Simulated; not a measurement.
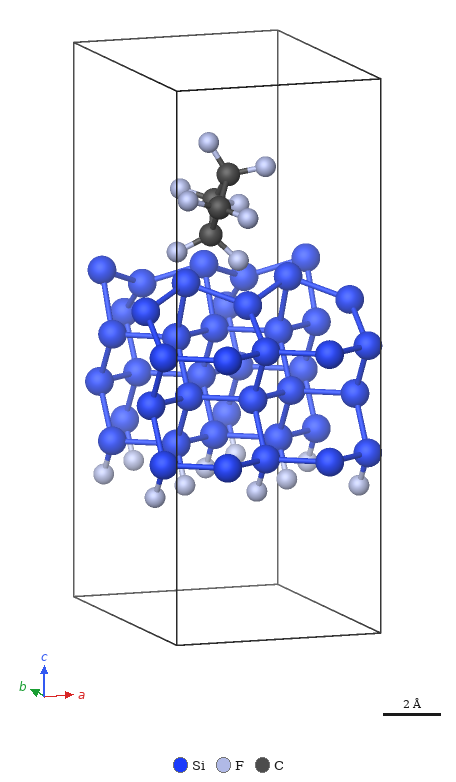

The structure (ball-and-stick view of the cell of the calculation, with the vacuum cut short, seen slightly off an axis).

Si₈CF₄: single-point calculation (part 1 of 2)

Si₈CF₄ (slab, 52 atoms in the cell), computed with DFT PBE+D3(BJ), scalar-relativistic, plane waves, PAW, no spin polarisation.

The structure derives from an entry of the Crystallography Open Database. It belongs to a series of runs on one base structure; here: the whole at its places in the relaxed adsorbed structure.

Output:
```
Engine: dft, x86_64-unknown-linux-gnu
Pseudopotentials: kind: paw
Pseudopotential: Si, paw, valence charge 4, recommended cutoff 420 eV (normal), Si.paw
Pseudopotential: F, paw, valence charge 7, recommended cutoff 420 eV (normal), F.paw
Pseudopotential: C, paw, valence charge 4, recommended cutoff 420 eV (normal), C.paw
Functional definition: PBE
  parameter kappa = 0.804
  parameter beta = 0.06672455060314922
  exchange = pbe_x(kappa = kappa, mu = beta*pi^2/3)
  correlation = pbe_c(beta = beta)
Crystal: 52 atoms, lattice volume = 2447.163 Å³
Basis set: ecut = 420 eV, 47875 PW (Γ), exchange–correlation on 108×150×400 points (8 copies of the dense FFT grid, shifted against one another)
Bands: 180, of which v1, the nominal top of the filled ones, is band 128 counted from 1 (127 counted from 0)
Symmetry: 1 space group operations
Space group: P1 (ITA 1), of the structure as read, at distance tolerance 1.3e-4 Å
k-points: 4
Non-local potential: Si, projectors of the file, l = 0: 2, l = 1: 2, l = 2: 2
Non-local potential: F, projectors of the file, l = 0: 2, l = 1: 2, l = 2: 1
Non-local potential: C, projectors of the file, l = 0: 2, l = 1: 2, l = 2: 1
PAW form: soft (Blöchl's): semilocal exchange-correlation on the pseudo side does not see the compensation charge
PAW one-centre angular grid: Si, 110 points (default); XC on 64 Gauss nodes
PAW one-centre angular grid: F, 110 points (default); XC on 64 Gauss nodes
PAW one-centre angular grid: C, 110 points (default); XC on 64 Gauss nodes
Initial density: superposition of atomic densities (neutral atoms: chi_scale 0, normalization atom), corrected by the library's trained network
Initial wavefunctions: pseudopotential atomic-orbital guess
Functional: x = pbe(κ = 0.804, μ = 0.2195149727645171), c = pbe(β = 0.06672455060314922)
SCF iter   1: F=—  HF=-34283.118975 eV  |F-HF|=—  |Δ(HF+E_count)|=         —  Δρ=3.07e-3  dr2=6.59e-1  ethr=1.77e-3  p=0.309 e·Å  D=2.29e-2 V/Å  ΔV_dip=-0.67 eV  dr2_dipole=4.41e-2  V_vac-E_F(+/−)=5.08/5.75 eV  ⟨swp⟩=7.5  Hψ=3868  notcnv=0  defer=117
efield: sawtooth ramp at fractional position 0.9705 (placed from the atoms, in the widest stretch of the axis that holds none; the zero of the levels goes with the place), width 0.0400; the density the first Hamiltonian is built on has a dipole p = 0.309 e·Å; the dipole correction subtracts the counter field D = 2.29e-2 V/Å, which shifts the + side's vacuum level by -0.67 eV against the − side's; the planar-averaged density in the ramp window peaks in size at 1.5e-6 e/Å³
preconditioner: auto → Resta (q_TF=auto, 1.873 Å⁻¹)  ε∞=2.4  [insulator: Δε(μ)=0.349 eV  Ē_g=9.382 eV  σ=0.050 eV  W_gap=1.00  n_scr=270 (ndim 8)  ℏωp=11.2 eV  f_vac=0.599  D(μ)=0.00/eV (n_scr^D=0)  ε∞_Penn≈2.4  vacuum switching on, ρ_ref=6.4e-3 e/Å³]
SCF iter   2: F=—  HF=-34282.978659 eV  |F-HF|=—  |Δ(HF+E_count)|=   1.40e-1  Δρ=1.68e-3  dr2=1.83e-1  ethr=2.57e-4  p=0.617 e·Å  D=4.56e-2 V/Å  ΔV_dip=-1.34 eV  dr2_dipole=1.68e-4  V_vac-E_F(+/−)=4.81/6.15 eV  ⟨swp⟩=3.0  Hψ=1307  notcnv=0  defer=182
SCF iter   3: F=—  HF=-34282.957231 eV  |F-HF|=—  |Δ(HF+E_count)|=   2.14e-2  Δρ=8.29e-4  dr2=6.00e-2  ethr=7.15e-5  p=0.638 e·Å  D=4.72e-2 V/Å  ΔV_dip=-1.39 eV  dr2_dipole=1.36e-2  V_vac-E_F(+/−)=4.72/6.11 eV  ⟨swp⟩=3.0  Hψ=820  notcnv=0  defer=182
SCF iter   4: F=—  HF=-34282.952242 eV  |F-HF|=—  |Δ(HF+E_count)|=   4.99e-3  Δρ=3.84e-4  dr2=3.56e-2  ethr=2.35e-5  p=0.808 e·Å  D=5.97e-2 V/Å  ΔV_dip=-1.76 eV  dr2_dipole=7.48e-3  V_vac-E_F(+/−)=4.54/6.30 eV  ⟨swp⟩=2.0  Hψ=826  notcnv=0  defer=182
SCF iter   5: F=—  HF=-34282.949024 eV  |F-HF|=—  |Δ(HF+E_count)|=   3.22e-3  Δρ=2.10e-4  dr2=2.58e-3  ethr=1.39e-5  p=0.778 e·Å  D=5.75e-2 V/Å  ΔV_dip=-1.69 eV  dr2_dipole=3.75e-4  V_vac-E_F(+/−)=4.58/6.27 eV  ⟨swp⟩=1.8  Hψ=701  notcnv=0  defer=182
SCF iter   6: F=—  HF=-34282.948954 eV  |F-HF|=—  |Δ(HF+E_count)|=   7.03e-5  Δρ=8.99e-5  dr2=3.02e-4  ethr=1.01e-6  p=0.796 e·Å  D=5.89e-2 V/Å  ΔV_dip=-1.73 eV  dr2_dipole=3.18e-6  V_vac-E_F(+/−)=4.56/6.29 eV  ⟨swp⟩=2.0  Hψ=982  notcnv=0  defer=182
SCF iter   7: F=—  HF=-34282.948995 eV  |F-HF|=—  |Δ(HF+E_count)|=   4.13e-5  Δρ=3.57e-5  dr2=5.23e-5  ethr=1.18e-7  p=0.800 e·Å  D=5.92e-2 V/Å  ΔV_dip=-1.74 eV  dr2_dipole=1.50e-6  V_vac-E_F(+/−)=4.55/6.30 eV  ⟨swp⟩=2.0  Hψ=974  notcnv=0  defer=182
SCF iter   8: F=—  HF=-34282.948229 eV  |F-HF|=—  |Δ(HF+E_count)|=   7.66e-4  Δρ=1.34e-5  dr2=1.26e-5  ethr=2.04e-8  p=0.802 e·Å  D=5.93e-2 V/Å  ΔV_dip=-1.74 eV  dr2_dipole=7.75e-10  V_vac-E_F(+/−)=4.55/6.30 eV  ⟨swp⟩=2.0  Hψ=1118  notcnv=0  defer=182
SCF iter   9: F=—  HF=-34282.948231 eV  |F-HF|=—  |Δ(HF+E_count)|=   1.51e-6  Δρ=5.13e-6  dr2=8.84e-7  ethr=4.92e-9  p=0.802 e·Å  D=5.93e-2 V/Å  ΔV_dip=-1.75 eV  dr2_dipole=1.20e-8  V_vac-E_F(+/−)=4.55/6.30 eV  ⟨swp⟩=2.0  Hψ=761  notcnv=0  defer=182
SCF iter  10: F=—  HF=-34282.948231 eV  |F-HF|=—  |Δ(HF+E_count)|=   4.69e-7  Δρ=2.29e-6  dr2=1.15e-7  ethr=3.45e-10  p=0.802 e·Å  D=5.93e-2 V/Å  ΔV_dip=-1.74 eV  dr2_dipole=9.38e-10  V_vac-E_F(+/−)=4.55/6.30 eV  ⟨swp⟩=2.0  Hψ=986  notcnv=0  defer=182
SCF iter  11: F=-34282.948231 eV  HF=-34282.948231 eV  |F-HF|=8.71e-9  |Δ(HF+E_count)|=   8.43e-8  Δρ=8.58e-7  dr2=1.96e-8  ethr=3.91e-11  p=0.802 e·Å  D=5.93e-2 V/Å  ΔV_dip=-1.74 eV  dr2_dipole=2.39e-11  V_vac-E_F(+/−)=4.55/6.30 eV  ⟨swp⟩=21.5  Hψ=5340  notcnv=0
SCF 1 converged in 11 iterations: F = -34282.948231 eV  dr2 = 1.96e-8
  greatest PAW one-centre occupation: 0.933 electrons in one spin orbital (limit 2), on the F atom at site 45 (counted from 0), in its partial waves of l = 0
```

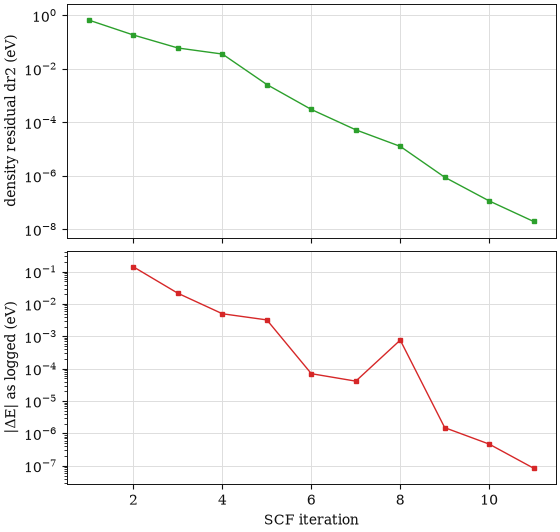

Convergence of the self-consistent field: density residual dr2 and size of the energy change against the SCF iteration. The residual falls at every step.

```
SCF converged after 11 iterations
Free energy (F): -34282.948231 eV
Harris-Foulkes:  -34282.948231 eV  (|F-HF|=8.71e-9)
Internal energy: -34282.948068 eV  (E = F + TS)
E sigma→0 (E₀):  -34282.948150 eV
Entropy (-TS):   -0.000163 eV (-0.003 meV/atom)
Fermi energy:    -1.442285 eV
Dipole field:    D = 0.059280 V/Å  (p = 0.801697 e·Å, saw-weighted, corrected)
Work function:   Φ+ = 4.5542 eV   Φ− = 6.2992 eV
Levels:          The Fermi level and band energies are counted from a zero that moves with the ramp; work functions are not
--- Per-component energies (eV) ---
  E_band       = -2577.553209
  E_kinetic    = 4943.799748
  E_local      = -113296.247321  (includes V_loc(G=0)·N_el)
  E_nonlocal   = 2107.038184
  E_hartree    = 54076.472650
  E_xc         = -3219.477198
  E_vxc        = -3348.938455  (∫ρ·V_xc dr)
  E_paw        = -20008.509271  (= ΣΔE_a)
  E_vpaw       = -1156.758686  (= ΣTr[D̂ρ^β])
  E_aug_tail   = 0.033309  (compensation charges beyond the density's cutoff)
  E_efield     = 0.023762  (sawtooth field / dipole correction)
  E_vefield    = 20.576665  (∫n·V_field dr)
  E_ewald      = 41123.024787
  E_disp       = -9.106716  (pairwise vdW)
  E_smearing   = -0.000163  (= −TS)
  E_closure    = 0.000000  (closes the sum)
  Σ components = -34282.948231   (vs F -34282.948231, Δ=0.00e0)
--- Forces (eV/Å), atoms counted from 1 ---
  atom   1  Si     0.00116962     0.09840539    -0.08001179
  atom   2  Si     0.00010152     0.22287488    -0.09750496
  atom   3  Si    -0.00203469     0.10338451    -0.07451785
  atom   4  Si     0.00274328     0.24154791    -0.09627395
  atom   5  Si     0.00141607    -0.09681369    -0.07821141
  atom   6  Si    -0.00107368    -0.22653499    -0.08711590
  atom   7  Si    -0.00278274    -0.10546829    -0.07522597
  atom   8  Si     0.00439963    -0.22716179    -0.08788063
  atom   9  Si     0.01666798    -0.06231000     0.04857124
  atom  10  Si    -0.00206897     0.01058477     0.12288847
  atom  11  Si    -0.00216493    -0.05812189     0.06641905
  atom  12  Si    -0.01038159     0.00339282     0.10080539
  atom  13  Si    -0.00710834    -0.00679169     0.11940180
  atom  14  Si     0.01723266     0.05947372     0.06420577
  atom  15  Si    -0.00645184    -0.00758833     0.08195623
  atom  16  Si    -0.00202951     0.06204067     0.05136191
  atom  17  Si    -0.00006823     0.00164735    -0.00017973
  atom  18  Si    -0.00170830     0.00155533    -0.00101785
  atom  19  Si     0.00018335    -0.00040589    -0.00404444
  atom  20  Si     0.00120711     0.00090728    -0.00247691
  atom  21  Si     0.00063893    -0.00074036     0.00159149
  atom  22  Si    -0.00048110    -0.00265785     0.00069687
  atom  23  Si    -0.00052680     0.00057524    -0.00080524
  atom  24  Si     0.00107615    -0.00259591    -0.00152351
  atom  25  Si    -0.00195121    -0.00344015     0.00240778
  atom  26  Si    -0.00052850     0.00032006     0.00015813
  atom  27  Si     0.00041681    -0.00126231     0.00108010
  atom  28  Si     0.00131365    -0.00117161     0.00194041
  atom  29  Si     0.00045169     0.00178195    -0.00083507
  atom  30  Si    -0.00115999     0.00492535     0.00472144
  atom  31  Si     0.00037895    -0.00004522    -0.00321966
  atom  32  Si     0.00012407     0.00221533     0.00177363
  atom  33  F     -0.00085959     0.00223913     0.00328883
  atom  34  F      0.00042727    -0.00275446     0.00369205
  atom  35  F      0.00104063     0.00044031     0.00576723
  atom  36  F     -0.00032506    -0.00289186     0.00392573
  atom  37  F     -0.00235399     0.00035127     0.00332981
  atom  38  F      0.00170185    -0.00421243     0.00096020
  atom  39  F      0.00241939     0.00041625     0.00506773
  atom  40  F     -0.00158405    -0.00290609     0.00201410
  atom  41  F      0.00887352    -0.00416224     0.00135453
  atom  42  C     -0.00414772     0.00604524    -0.00034843
  atom  43  F     -0.00780501     0.00094764     0.00672606
  atom  44  C      0.00029708    -0.00481228     0.00223043
  atom  45  F      0.00989926     0.00009678    -0.00434072
  atom  46  F     -0.00648293     0.01081817    -0.00068879
  atom  47  C     -0.00665913    -0.00314015    -0.00289141
  atom  48  F     -0.00002050    -0.00071323    -0.00282521
  atom  49  F      0.00189427     0.00209757     0.00143607
  atom  50  C      0.00158483    -0.00843666    -0.00973271
  atom  51  F     -0.00370882    -0.00464609     0.00194478
  atom  52  F     -0.00120620     0.00270484     0.00001118
  max |Σ_I F_I| component: 5.63e-5 eV/Å
--- Band table (eV) ---
  k-point 0: bands = ["-30.5184", "-30.0805", "-29.9978", "-29.6877", "-28.8604", "-28.5922", "-28.5136", "-28.3163", "-26.0868", "-26.0478", "-26.0384", "-26.0364", "-25.9160", "-25.8990", "-25.8982", "-25.8722", "-19.6577", "-15.3278", "-15.2478", "-13.5953", "-13.2485", "-13.0961", "-12.8279", "-12.5487", "-12.2428", "-12.1944", "-11.9791", "-11.9533", "-11.8566", "-11.5824", "-11.5611", "-11.3713", "-11.2944", "-11.2289", "-11.2202", "-11.2063", "-10.8499", "-10.8498", "-10.5326", "-10.1591",
      "-10.1528", "-9.9467", "-9.9464", "-9.5920", "-9.2590", "-9.2003", "-9.1369", "-9.0451", "-8.9498", "-8.9225", "-8.9126", "-8.9047", "-8.8629", "-8.8182", "-8.7743", "-8.7105", "-8.5455", "-8.4989", "-8.4917", "-8.4459", "-8.4223", "-8.2800", "-8.0828", "-7.8012", "-7.7246", "-7.6284", "-7.6180", "-7.6154", "-7.6125", "-7.4867", "-7.4506", "-7.4256", "-7.4248", "-7.3084", "-7.3007", "-7.2992", "-7.0698", "-6.9731", "-6.8770", "-6.8390",
      "-6.8381", "-6.7561", "-6.7556", "-6.6937", "-6.6567", "-6.6500", "-6.5485", "-6.5126", "-6.4984", "-6.3463", "-6.2675", "-6.2673", "-6.1123", "-6.0188", "-6.0180", "-5.5838", "-5.2335", "-5.2298", "-5.0546", "-4.8226", "-4.6104", "-4.6091", "-4.4677", "-4.4290", "-4.4250", "-4.4216", "-4.1602", "-4.1136", "-3.7700", "-3.7685", "-3.4507", "-3.4484", "-3.3181", "-3.2911", "-3.2344", "-3.1576", "-3.0361", "-2.9876", "-2.8287", "-2.8264",
      "-2.7017", "-2.2827", "-2.2812", "-2.2783", "-2.1947", "-2.0316", "-1.9023", "-1.5482", "-1.3323", "-1.3242", "-0.7395", "-0.6805", "-0.2947", "-0.0421", "-0.0368", "-0.0087", "0.2382", "0.3501", "0.4386", "0.4969", "0.5437", "0.6165", "0.9941", "1.0339", "1.0356", "1.1125", "1.2159", "1.4653", "1.4689", "1.4734", "1.4851", "1.4924", "1.5803", "1.6625", "1.6647", "1.7891", "2.0249", "2.1311", "2.3205", "2.3598",
      "2.3731", "2.3782", "2.5216", "2.5273", "2.6424", "2.8334", "2.9525", "2.9651", "3.1410", "3.1445", "3.1967", "3.2127", "3.2692", "3.4273", "3.4332", "3.4961", "3.6021", "3.6234", "3.8381", "3.8711"]
```

Cost: the PBE+D3(BJ) single point behind this (52 atoms in its input) took 1.8 min of wall time on 4 threads of Intel Xeon at 2.5 GHz (Skylake/Cascade Lake), with a peak memory of 8.4 GiB. Command: `dft run input.yaml --threads 4 --pin off --max-ram 10240MiB --backend cpu --events-out ev --progress --plain --runs-dir out`. The host was shared with other jobs. The program was a development build.
